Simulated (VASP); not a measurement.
# Electronic density of states of EuS, spin by spin

EuS in the cubic space group Fm3̄m, a = 5.933 Å. An r²SCAN+U+rVV10 calculation with U = 5 eV on Eu f in VASP (8 × 8 × 8 k-points). The cell was relaxed with r²SCAN+U+rVV10. Zero is the top of the valence band. The minority spin is drawn downwards.

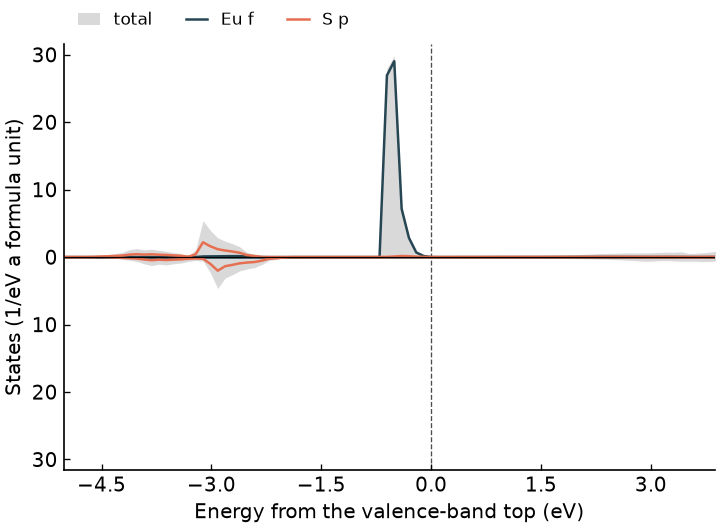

The two spins differ by 7.00 electrons a formula unit: a spin moment of 7.00 μB. There is a gap of 0.31 eV between the highest filled and the lowest empty state of either spin. Just above the gap the states are so sparse that the curve seems empty up to about 1.1 eV. Gaps from r²SCAN+U hang on the choice of U and are often still too small. Of the few simple magnetic orders tried, parallel moments have the lowest energy. The curves by orbital count only what lies inside spheres round the atoms.

The run (VASP, SCF and DOS, r2SCAN+U+rVV10, spin-polarised, EuS, 2 atoms, k-mesh 8×8×8, cutoff 450 eV) took 3.1 min on 4 MPI ranks of AMD EPYC 7R43 (Zen 3), shared host.
